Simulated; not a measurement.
# Charge state +1 of Mg_Al in AlN (P6_3mc), part 2 of 2

Aim: the structure, spin and electronic states of Mg_Al in AlN (P6_3mc) with charge +1. The model is a cell of 72 host atoms with 1 Al taken out and 1 Mg put in.

Plane-wave PAW DFT, r2SCAN; relaxation and single points of a defect supercell at fixed charge in a uniform background.

So far: Set-up; Relaxation, r2SCAN.

In doubt: warnings of the run leave room for a lower electronic state (step 2), so energies may not be the lowest and differences between runs may mislead.

## 2. Relaxation, r2SCAN (continued)

Level of this step: plane-wave PAW DFT, r2SCAN; relaxation of all atoms of a defect supercell at fixed charge in a uniform background; PAW set soft_1.

Step by step:

```csv
step,energy less that of the first step (eV),largest force component (eV/Å)
1,0.0000,3.2051
2,-1.8052,1.6133
3,-2.4747,0.8463
4,-2.5951,0.3537
5,-2.5935,0.2877
6,-2.6114,0.0360
7,-2.6117,0.0079
```

Relaxation step 5 was tried and not accepted.

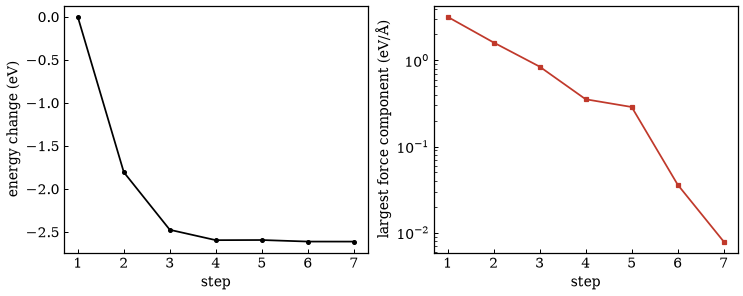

Energy and largest force along the relaxation.

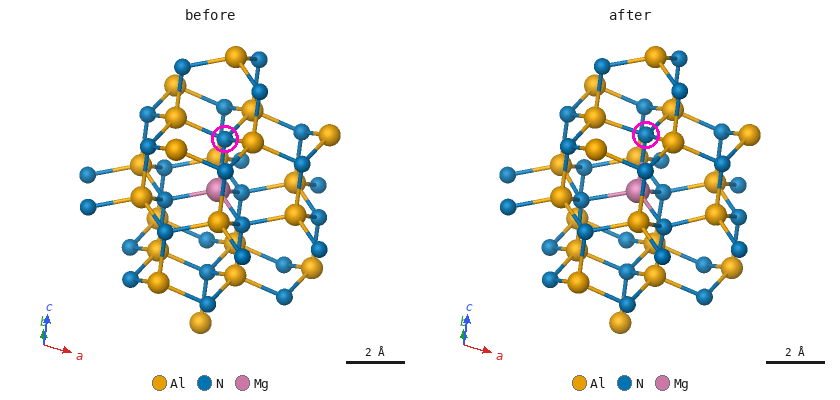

Before and after: the atoms that start within 5 Å of the centre. N40, which moves most, is ringed if it is among them.

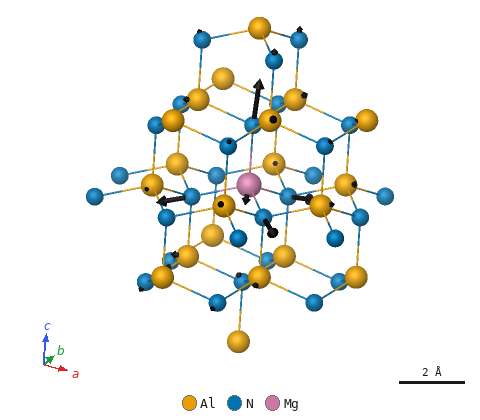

Displacements in the relaxation from the typed sites near the centre, exaggerated, the mean shift taken out; the longest in the cell stands for 0.16 Å.

The atoms that moved most (Å, from the sites as typed, ahead of the random displacement, the mean shift of all atoms taken out):

| atom | dx | dy | dz | length |
| --- | --- | --- | --- | --- |
| N40 | 0.015 | 0.002 | 0.163 | 0.164 |
| N35 | 0.125 | -0.069 | -0.031 | 0.146 |
| N43 | -0.004 | 0.132 | -0.029 | 0.135 |
| N11 | -0.103 | -0.053 | -0.035 | 0.121 |
| Mg34 | -0.003 | -0.004 | -0.042 | 0.043 |
| Al9 | -0.028 | -0.016 | 0.000 | 0.032 |
| Al37 | 0.026 | -0.016 | 0.010 | 0.032 |
| N47 | -0.003 | 0.003 | 0.026 | 0.027 |

The largest force component ends at 0.0079 eV/Å, within the tolerance of 0.02 eV/Å. The energy fell by 2.61 eV, counted from the randomly displaced start.

Neighbours of Mg34 at the end:

```
atom  distance (Å)
 N11         1.992
 N43         2.014
 N35         2.022
 N40         2.106
 N36         3.020
Al41         3.044
 Al9         3.050
Al33         3.053
 Al2         3.105
Al10         3.107
Al13         3.111
```

## 3. Single point on the relaxed structure

Defect states can disperse in a cell of this size, so the energy is taken again at a 2×2×2 shifted mesh, on the relaxed structure. This run also reports how far each state near the gap is spread.

The sampling is now a 2×2×2 shifted mesh.

Contents of qp1.point/input.yaml:

```yaml
crystal:
  checkpoint: "../qp1.relax.run"
  host: checkpoint
total_charge: 1
basis:
  ecutwfc: 500
  xc_grid: 2
hamiltonian:
  xc: r2scan
  pseudopotentials: { kind: paw, paw: { folder: soft_1 } }
kpoints:
  mp_grid: { grid: [2, 2, 2], shift: [0.5, 0.5, 0.5] }
scf:
  occupations: { method: fermi_dirac, width: 0.01 }
  max_iter: 100
output:
  forces: true
  eigenvalues: true
  charged_corrections:
    epsilon: [4.49, 4.49, 4.72]
    static_epsilon: [8.15, 8.15, 9.65]
    defect_position: [0.444444, 0.555556, 0.499602]
  eigenstates: { localisation: true }
  populations: true
  band_densities: [{ bands: [v1, v1] }, { bands: [c1, c1] }]
  write_density: true
  write_potential: true
  volumetric_format: npy
checkpoint:
  read: "../qp1.relax.run"
  write: "../qp1.point.run"
  compress: false
  write_wavefunctions: false
  write_every: 100000
```

Launch:

```sh
> dft run input.yaml --threads 4 --pin off --max-ram 7536MiB --backend cpu --events-out ev --progress --plain --runs-dir out
```

Numbers of over 12 decimals in the logs are rounded to 6 here.

The log of the run:

```text
[...]
crystal.checkpoint: the structure is that of <dir>, a `relax` run, at its step 7: its result, under r2scan at a charge of 1 e; 72 atoms read, 0 with a starting moment; crystal.structure_sha256 for this input is
[...]
Crystal: 72 atoms, lattice volume = 748.907 Å³
Basis set: ecut = 500 eV, 18913 PW (Γ), exchange–correlation on 144×144×150 points (8 copies of the dense FFT grid, shifted against one another)
Bands: 219, of which v1, the nominal top of the filled ones, is band 147 counted from 1 (146 counted from 0)
Symmetry: 1 space group operations
[...]
k-points: 4 of 8 (time reversal used)
[...]
Stability of the state it starts from, as read at its close in the unpolarized treatment: not read negative (Ritz values of 1 − χ₀K, real part plus size of imaginary part, from 1.1 to 1.2, by its mixing steps under no symmetry)
[...]
SCF iter  14: F=-34814.472258 eV  HF=-34814.472258 eV  |F-HF|=6.32e-8  |Δ(HF+E_count)|=  8.95e-10  Δρ=2.40e-6  dr2=7.60e-8  dr2_τ=3.40e-9  ethr=3.40e-11  ⟨swp⟩=6.0  Hψ=3833  notcnv=0
SCF 1 converged in 14 iterations: F = -34814.472258 eV  dr2 = 7.60e-8
[...]
SCF converged after 14 iterations
Free energy (F): -34814.472258 eV
[...]
Internal energy: -34814.457617 eV  (E = F + TS)
E sigma→0 (E₀):  -34814.464937 eV
Entropy (-TS):   -0.014641 eV (-0.203 meV/atom)
Fermi energy:    6.753075 eV
[...]
--- Forces (eV/Å), atoms counted from 1 ---
  atom   1  Al     0.09381833    -0.06347255    -0.02598179
  atom   2  Al     0.14610465    -0.10587417     0.15742276
  [... 6 atoms left out ...]
  atom   9  Al     0.12688319     0.08569119    -0.21675278
  [... 1 atom left out ...]
  atom  11  N     -0.12399189    -0.11275286    -0.04990535
  [... 1 atom left out ...]
  atom  13  Al     0.13851936     0.08595624     0.12797084
  [... 19 atoms left out ...]
  atom  33  Al     0.12816560     0.04182892     0.05185328
  atom  34  Mg     0.18823990     0.05001483     0.11826886
  atom  35  N     -0.07634639    -0.03018409    -0.03952104
  atom  36  N     -0.07955852     0.00816764     0.05859254
  [... 3 atoms left out ...]
  atom  40  N     -0.12677950    -0.05920970    -0.09352183
  atom  41  Al     0.03715876     0.08323880    -0.02559184
  [... 1 atom left out ...]
  atom  43  N      0.05612479    -0.00512455    -0.11530799
  [... 29 atoms left out ...]
  max |Σ_I F_I| component: 1.22e-2 eV/Å
[...]
F Makov-Payne    = n/a  (the rows are of the electrons' constant alone; dft place-levels tells what screens the charge)
[...]
--- Band table (eV) ---
[...]
[... further k-points left out ...]
--- Löwdin populations: 72 sites ---
  site symbol       q [e]
     0     Al      1.8557
     1     Al      1.8770
  [... 6 atoms left out ...]
     8     Al      1.8797
  [... 1 atom left out ...]
    10      N      6.1512
  [... 1 atom left out ...]
    12     Al      1.8800
  [... 19 atoms left out ...]
    32     Al      1.8816
    33     Mg      8.3589
    34      N      6.1183
    35      N      6.0430
  [... 3 atoms left out ...]
    39      N      6.0566
    40     Al      1.8812
  [... 1 atom left out ...]
    42      N      6.1275
  [... 29 atoms left out ...]
  spilling = 0.008201 (of n_electrons = 294.000000)
--- Band densities, each state counted as filled ---
  window                                       electrons  max residual (eV)  cut levels
  bands: [v1, v1]                               2.000000             2.9e-9           0
  bands: [c1, c1]                               2.000000             1.5e-8           0
```

The job ended after 89 s (4 threads of AMD EPYC 7R13 (Zen 3), shared host; peak memory 4.1 GiB).

Under r2SCAN at a 2×2×2 shifted mesh the largest force component on this structure is 0.22 eV/Å, so it isn't at rest in these settings.

From eigenstates.tsv, first k-point; energies on the run's zero. The participation number counts the atoms that a state is spread over, of 72; bands count from 0.

| spin | band | energy (eV) | occupation | participation | largest share on | share |
| --- | --- | --- | --- | --- | --- | --- |
| both | 141 | 6.333 | 2.00 | 40.0 | N35 | 0.06 |
| both | 142 | 6.391 | 2.00 | 28.3 | N36 | 0.09 |
| both | 143 | 6.430 | 2.00 | 39.7 | N11 | 0.06 |
| both | 144 | 6.537 | 2.00 | 38.9 | N19 | 0.04 |
| both | 145 | 6.604 | 2.00 | 36.9 | N11 | 0.06 |
| both | 146 | 6.693 | 2.00 | 13.3 | N35 | 0.19 |
| both | 147 | 6.774 | 0.22 | 18.3 | N40 | 0.16 |
| both | 148 | 12.912 | 0.00 | 69.1 | Al22 | 0.02 |
| both | 149 | 12.938 | 0.00 | 67.5 | Al29 | 0.02 |
| both | 150 | 13.049 | 0.00 | 68.3 | N23 | 0.02 |
| both | 151 | 13.174 | 0.00 | 63.4 | Al22 | 0.03 |

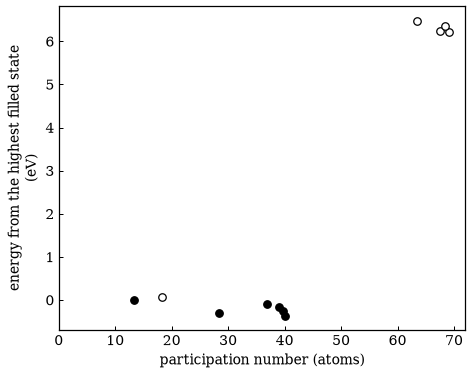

States next to the filling edge at the first k-point: energy against spread. Filled marks are occupied, open marks empty.

Löwdin populations of the atoms near the centre, and their excess over far atoms of the same element, which can also hold differences between inequivalent host sites (the log counts sites from 0):

```csv
atom,distance from the centre (Å),electrons,excess
Mg34,0.04,8.359,-
N11,2.01,6.151,0.102
N43,2.02,6.127,0.078
N35,2.03,6.118,0.069
N40,2.07,6.057,0.008
N36,3.06,6.043,-0.006
Al41,3.07,1.881,0.028
Al33,3.08,1.882,0.028
```

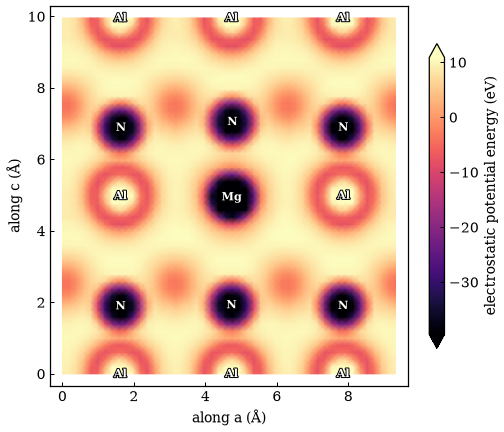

Electrostatic potential energy in the ac plane at fractional y = 0.556, through the centre, with atoms of Al and N and Mg within 0.45 Å of it. With pseudopotentials it is smooth inside the atoms' cores, unlike the true potential.

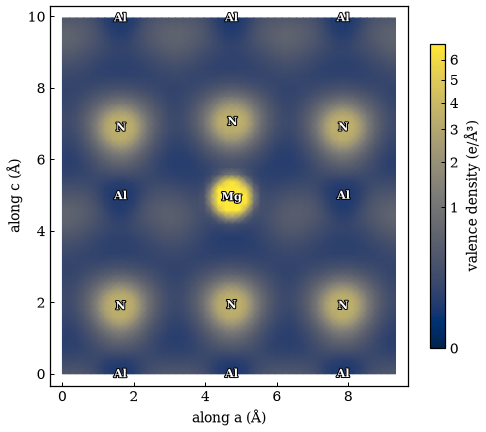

Valence density in the ac plane at fractional y = 0.556, through the centre, with atoms of Al and N and Mg within 0.45 Å of it. It is the smooth field of the valence electrons, not physical close to the nuclei. The colour scale is stretched toward low values.

From the caveats of place-levels on the r2SCAN run of this state at a 2×2×2 shifted mesh, each cut to its opening words:

- charge +1: it parts from the run at its places by a charge that spreads by about 2.9 Å along one vector (1.4 Å or more is wide), by its potential at epsilon [4.49, 4.49, [...]
- charge +1: the host's ions (past the first shell or, of a walk that freed a part, those that it held) aren't shown at rest: they stand up to 0.032 Å off their sites, 0.55 [...]
- charge +1: its displacements don't fall off away from the defect: farther atoms stand 0.011 Å off the host's places

## 4. Summary of results

* charge: +1
* total moment: none, the run has no spin polarisation
* energy over the lowest state of this charge, uncorrected: 0.18 eV
* energy gained in the first finished relaxation of this state as set up: 2.61 eV, from the randomly displaced start
* largest displacement from the ideal sites: 0.16 Å
* neighbours of Mg34: N 1.99, N 2.01, N 2.02, N 2.11, N 3.02, Al 3.04, Al 3.05, Al 3.05 Å
* move of Mg34 off its site: 0.04 Å
* states at the filling edge: filled in part

**Reading.** At charge +1 the cell relaxes by 2.61 eV from its start (a figure that depends in part on that start) in its first finished relaxation; after the last one (r2SCAN) atoms stand up to 0.16 Å from the ideal sites. place-levels (r2SCAN) holds charge +1 at 2 μB (lowest) and 0 μB (0.13 eV over the lowest), and puts (+1/0) at 0.00 eV (with band filling) above the valence top, with a gap of 4.88 eV. Another run of this charge, with another spin or start, lies 0.18 eV lower under r2SCAN at a 2×2×2 shifted mesh, a margin that sampling or further relaxation can turn. The energy fell by 2.612 eV from the randomly displaced start; against the sites as typed, N40 ends farthest off, by 0.16 Å, once the mean shift is taken out. Under r2SCAN at a 2×2×2 shifted mesh, some levels at the filling edge are filled in part, under a smearing of 0.01 eV. Limits: r2SCAN makes the gap too small and tends to spread out bound carriers; force components of up to 0.22 eV/Å remain in a run at the final settings.

[Logs are printed without paths, hosts, clocks, repeated set-up lines and the standing remarks that a program may print on its own settings, such as how far it seeks lower states.]

[Hosts, paths, dates, database ids (printed as entryN), source tags and the programs' standing remarks are cut or masked in the printed files.]

[A defect's name tells the site on which it was built; relaxed atoms can leave that site.]

[For some hosts the program warned that the k-mesh of the response run may be too coarse for force constants and the static dielectric constant; such warnings are not shown here.]
